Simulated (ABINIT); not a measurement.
Phonons q calculation, with input and output: HfTeS (part 1 of 3)

System: HfTeS (P3m1, 3 atoms in the cell).
Method: Kohn-Sham DFT of a periodic cell, LDA, PseudoDojo NC SR LDA v0.4.1 standard, no spin polarisation (ABINIT 10.8.3).

The structure derives from a Materials Project entry.

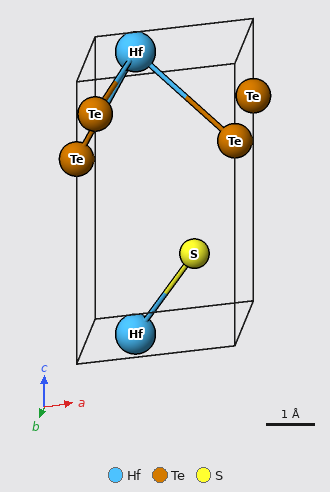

**Figure 1.** The structure as given in the input (ball-and-stick view of the cell of the calculation, seen at an oblique angle). An atom can appear more than once, as a periodic image.

## Input
```
# Datasets
ndtset 2

# Pseudopotentials
pp_dirpath "./"
pseudos "Hf.upf, Te.upf, S.upf"

# Structure
acell 3.67837805 3.6783780423 6.21824265 Angstrom
rprim
     1.0000000000     0.0000000000     0.0000000000
    -0.4999999997     0.8660254040     0.0000000000
     0.0000000000     0.0000000000     1.0000000000
ntypat 3
znucl 72 52 16
natom 3
typat 1 2 3
chkprim 0
chksymtnons 0
tolsym 1.0e-6
xred
            1/3            2/3   0.0315461800
            0.0            0.0   0.7264901400
            2/3            1/3   0.2419646700

# Plane-wave basis
ecut 40.0
ecutsm 0.5

# k points
ngkpt 6 6 4
nshiftk 1
shiftk 0.0 0.0 0.5

# Exchange and correlation
ixc 7

# Bands and occupations
nband 25
occopt 3
tsmear 0.05 eV

# SCF cycle
nstep 80

# Output
prteig 0
prtebands 0
prtwf 0
prtden 0
prtpot 0

# Dataset 1: ground state
kptopt1 1
tolvrs1 1.0e-15
prtwf1 1
tolwfr1 1.0e-14
nbdbuf1 4
nline1 6

# Dataset 2: atomic displacements at q = 0.5 0.0 0.0
rfphon2 1
rfatpol2 1 3
rfdir2 1 1 1
getwfk2 1
kptopt2 3
nqpt2 1
qpt2 1/2 0.0 0.0
tolvrs2 1.0e-8
```

Launch command:
```bash
mpirun --bind-to none -np 4 abinit run.abi > log 2>&1
```

## What the program printed
```
.Version 10.8.3 of ABINIT
 DATASET    1 : space group P3 m 1 (#156); Bravais hP (primitive hexag.)
================================================================================
 Values of the parameters that define the memory need for DATASET  1.
     intxc =       0    ionmov =       0      iscf =       7    lmnmax =       8
     lnmax =       8     mgfft =      72  mpssoang =       4    mqgrid =    3346
     natom =       3  nloc_mem =       1    nspden =       1   nspinor =       1
    nsppol =       1      nsym =       6    n1xccc =    2501    ntypat =       3
    occopt =       3   xclevel =       1
       mpw =        5964          nfft =      115200          nkpt =          20
================================================================================
================================================================================

 DATASET    2 : space group P3 m 1 (#156); Bravais hP (primitive hexag.)
================================================================================
 Values of the parameters that define the memory need for DATASET  2 (RF).
     intxc =       0      iscf =       7    lmnmax =       8     lnmax =       8
     mgfft =      72  mpssoang =       4    mqgrid =    3346     natom =       3
  nloc_mem =       1    nspden =       1   nspinor =       1    nsppol =       1
      nsym =       6    n1xccc =    2501    ntypat =       3    occopt =       3
   xclevel =       1
      nfft =      115200          nkpt =         144
================================================================================
================================================================================

--------------------------------------------------------------------------------
------------- Echo of variables that govern the present computation ------------
--------------------------------------------------------------------------------
 -outvars: echo values of preprocessed input variables --------
            acell      6.9511271021E+00  6.9511270875E+00  1.1750775593E+01 Bohr
              amu      1.78490000E+02  1.27600000E+02  3.20660000E+01
          chkprim           0
      chksymtnons           0
             ecut      4.00000000E+01 Hartree
           ecutsm      5.00000000E-01 Hartree
           getwfk1          0
           getwfk2          1
              ixc           7
           jdtset        1    2
                       outvar_i_n : Printing only first  50 k-points.
           kptopt1          1
           kptopt2          3
         kptrlatt        6    0    0      0    6    0      0    0    4
          kptrlen      4.17067625E+01
            natom           3
            nband1         25
            nband2         25
           nbdbuf1          4
           nbdbuf2          2
           ndtset           2
            ngfft          40      40      72
             nkpt1         20
             nkpt2        144
            nline1          6
            nline2          4
             nqpt1          0
             nqpt2          1
            nstep          80
             nsym           6
           ntypat           3
                       prtocc : prtvol=0, do not print more k-points.
           occopt           3
        optdriver1          0
        optdriver2          1
           prtden           0
        prtebands           0
           prteig           0
            prtwf1          1
            prtwf2          0
              qpt1     0.00000000E+00  0.00000000E+00  0.00000000E+00
              qpt2     5.00000000E-01  0.00000000E+00  0.00000000E+00
           rfphon1          0
           rfphon2          1
            rprim      1.0000000000E+00  0.0000000000E+00  0.0000000000E+00
                      -4.9999999970E-01  8.6602540400E-01  0.0000000000E+00
                       0.0000000000E+00  0.0000000000E+00  1.0000000000E+00
           shiftk      0.00000000E+00  0.00000000E+00  5.00000000E-01
          spgroup         156
           tolsym      1.00000000E-06
           tolvrs1     1.00000000E-15
           tolvrs2     1.00000000E-08
           tolwfr1     1.00000000E-14
           tolwfr2     0.00000000E+00
           tsmear      1.83746611E-03 Hartree
            typat      1  2  3
                       outvars : Printing only first  50 k-points.
           xangst      3.3023425654E-09  2.1237125534E+00  1.9616180192E-01
                       0.0000000000E+00  0.0000000000E+00  4.5174919734E+00
                       1.8391890267E+00  1.0618562767E+00  1.5045950308E+00
            xcart      6.2405230225E-09  4.0132350961E+00  3.7069208199E-01
                       0.0000000000E+00  0.0000000000E+00  8.5368226056E+00
                       3.4755635541E+00  2.0066175481E+00  2.8432725386E+00
             xred      3.3333333333E-01  6.6666666667E-01  3.1546180000E-02
                       0.0000000000E+00  0.0000000000E+00  7.2649014000E-01
                       6.6666666667E-01  3.3333333333E-01  2.4196467000E-01
            znucl       72.00000   52.00000   16.00000

================================================================================

 chkinp: Checking input parameters for consistency, jdtset=   1.

 chkinp: Checking input parameters for consistency, jdtset=   2.

================================================================================
== DATASET  1 ==================================================================

--- !DatasetInfo
iteration_state: {dtset: 1, }
dimensions: {natom: 3, nkpt: 20, mband: 25, nsppol: 1, nspinor: 1, nspden: 1, mpw: 5964, }
cutoff_energies: {ecut:  40.0, pawecutdg:  -1.0, }
electrons: {nelect:   3.40000000E+01, charge:   0.00000000E+00, occopt:   3.00000000E+00, tsmear:   1.83746611E-03, }
meta: {optdriver: 0, ionmov: 0, optcell: 0, iscf: 7, paral_kgb: 0, }
...

 Exchange-correlation functional for the present dataset will be:
  LDA: Perdew-Wang 92 LSD fit to Ceperley-Alder data - ixc=7
  J.P.Perdew and Y.Wang, PRB 45, 13244 (1992)

 Real(R)+Recip(G) space primitive vectors, cartesian coordinates (Bohr,Bohr^-1):
 R(1)=  6.9511271  0.0000000  0.0000000  G(1)=  0.1438616  0.0830585  0.0000000
 R(2)= -3.4755635  6.0198526  0.0000000  G(2)=  0.0000000  0.1661170  0.0000000
 R(3)=  0.0000000  0.0000000 11.7507756  G(3)=  0.0000000  0.0000000  0.0851008
 Unit cell volume ucvol=  4.9170839E+02 bohr^3
 Angles (23,13,12)=  9.00000000E+01  9.00000000E+01  1.20000000E+02 degrees

 getcut: wavevector=  0.0000  0.0000  0.0000  ngfft=  40  40  72
         ecut(hartree)=     40.000   => boxcut(ratio)=   2.02120

--- Pseudopotential description ------------------------------------------------
- pspini: atom type   1  psp file is ./Hf.upf
  72.00000  12.00000  180309                  znucl, zion, pspdat
12 -1012 3 -1 1618                            pspcod,pspxc,lmax,lloc,mmax
     nproj     2     2     2     2

- pspini: atom type   2  psp file is ./Te.upf
  52.00000  16.00000  180309                  znucl, zion, pspdat
12 -1012 2 -1 1278                            pspcod,pspxc,lmax,lloc,mmax
     nproj     2     2     2     0

- pspini: atom type   3  psp file is ./S.upf
  16.00000   6.00000  180309                  znucl, zion, pspdat
12 -1012 2 -1 1132                            pspcod,pspxc,lmax,lloc,mmax
     nproj     2     2     2     0

   2.26916222E+03                                ecore*ucvol(ha*bohr**3)
--------------------------------------------------------------------------------

================================================================================

--- !BeginCycle
iteration_state: {dtset: 1, }
solver: {iscf: 7, nstep: 80, nline: 6, wfoptalg: 0, }
tolerances: {tolwfr: 1.00E-14, tolvrs: 1.00E-15, }
...

     iter   Etot(hartree)      deltaE(h)  residm     vres2
 ETOT  1  -172.19882501431    -1.722E+02 6.724E-02 1.635E+02
 ETOT  2  -172.25797060168    -5.915E-02 5.112E-06 1.477E+02
 ETOT  3  -172.26949133526    -1.152E-02 1.376E-04 4.076E+00
 ETOT  4  -172.26981745308    -3.261E-04 4.865E-06 7.076E-01
 ETOT  5  -172.26984481296    -2.736E-05 3.651E-07 1.634E-02
 ETOT  6  -172.26984544708    -6.341E-07 1.296E-08 2.995E-04
 ETOT  7  -172.26984548121    -3.413E-08 8.438E-10 2.442E-05
 ETOT  8  -172.26984548271    -1.500E-09 3.163E-11 1.236E-06
 ETOT  9  -172.26984548277    -5.528E-11 1.324E-12 3.897E-08
 ETOT 10  -172.26984548277    -3.894E-12 6.967E-14 4.353E-09
 ETOT 11  -172.26984548277    -1.791E-12 9.983E-15 2.279E-10
 ETOT 12  -172.26984548277    -8.242E-13 9.974E-15 2.540E-11
 ETOT 13  -172.26984548277     2.302E-12 9.861E-15 2.086E-12
 ETOT 14  -172.26984548277     1.478E-12 9.873E-15 3.075E-13
 ETOT 15  -172.26984548277    -1.194E-12 9.851E-15 2.968E-14
 ETOT 16  -172.26984548277    -5.969E-13 9.876E-15 7.602E-16

 At SCF step   16  max residual=  9.88E-15 < tolwfr=  1.00E-14 AND vres2   =  7.60E-16 < tolvrs=  1.00E-15 =>converged.

 Cartesian components of stress tensor (hartree/bohr^3)
  sigma(1 1)=  8.55352380E-07  sigma(3 2)=  0.00000000E+00
  sigma(2 2)=  8.55387004E-07  sigma(3 1)=  0.00000000E+00
  sigma(3 3)=  9.02390188E-07  sigma(2 1)= -1.45954076E-11

--- !ResultsGS
iteration_state: {dtset: 1, }
comment   : Summary of ground state results
lattice_vectors:
- [  6.9511271,   0.0000000,   0.0000000, ]
- [ -3.4755635,   6.0198526,   0.0000000, ]
- [  0.0000000,   0.0000000,  11.7507756, ]
lattice_lengths: [   6.95113,    6.95113,   11.75078, ]
lattice_angles: [ 90.000,  90.000, 120.000, ] # degrees, (23, 13, 12)
lattice_volume:   4.9170839E+02
convergence: {deltae: -5.969E-13, res2:  7.602E-16, residm:  9.876E-15, diffor: null, }
etotal    :  -1.72269845E+02
entropy   :   0.00000000E+00
fermie    :   2.42468256E-01
cartesian_stress_tensor: # hartree/bohr^3
- [  8.55352380E-07,  -1.45954076E-11,   0.00000000E+00, ]
- [ -1.45954076E-11,   8.55387004E-07,   0.00000000E+00, ]
- [  0.00000000E+00,   0.00000000E+00,   9.02390188E-07, ]
pressure_GPa:  -2.5627E-02
xred      :
- [  3.3333E-01,   6.6667E-01,   3.1546E-02, Hf]
- [  0.0000E+00,   0.0000E+00,   7.2649E-01, Te]
- [  6.6667E-01,   3.3333E-01,   2.4196E-01,  S]
cartesian_forces: # hartree/bohr
- [ -6.61108304E-27,   3.43521952E-26,  -2.18544150E-04, ]
- [ -1.65277076E-26,   1.71760976E-26,   5.39918035E-05, ]
- [  2.31387906E-26,  -5.15282928E-26,   1.64552346E-04, ]
force_length_stats: {min:   5.39918035E-05, max:   2.18544150E-04, mean:   1.45696100E-04, }
...

 Integrated electronic density in atomic spheres:
 ------------------------------------------------
 Atom  Sphere_radius  Integrated_density
    1        2.00000          8.39759554
    2        2.00000         11.99805836
    3        2.00000          3.95352599
================================================================================

 ----iterations are completed or convergence reached----

 Mean square residual over all n,k,spin=   44.081E-16; max=  98.756E-16
 reduced coordinates (array xred) for    3 atoms
       0.333333333333      0.666666666667      0.031546180000
       0.000000000000      0.000000000000      0.726490140000
       0.666666666667      0.333333333333      0.241964670000
 rms dE/dt=  1.0922E-03; max dE/dt=  2.5635E-03; dE/dt below (all hartree)
    1       0.000000000000     -0.000000000000      0.002563533749
    2       0.000000000000      0.000000000000     -0.000638975077
    3      -0.000000000000      0.000000000000     -0.001938147201

 cartesian coordinates (angstrom) at end:
    1      0.00000000330234     2.12371255343172     0.19616180192058
    2      0.00000000000000     0.00000000000000     4.51749197335247
    3      1.83918902665117     1.06185627671586     1.50459503078718

 cartesian forces (hartree/bohr) at end:
    1     -0.00000000000000     0.00000000000000    -0.00021854414958
    2     -0.00000000000000     0.00000000000000     0.00005399180355
    3      0.00000000000000    -0.00000000000000     0.00016455234604
 frms,max,avg= 9.2948095E-05 2.1854415E-04   0.000E+00  0.000E+00  3.855E-07 h/b
```

Time and hardware: the ABINIT run behind this needed 56 min on 4 MPI ranks of Arm Neoverse N1. The host was shared with other jobs, which can slow a run.
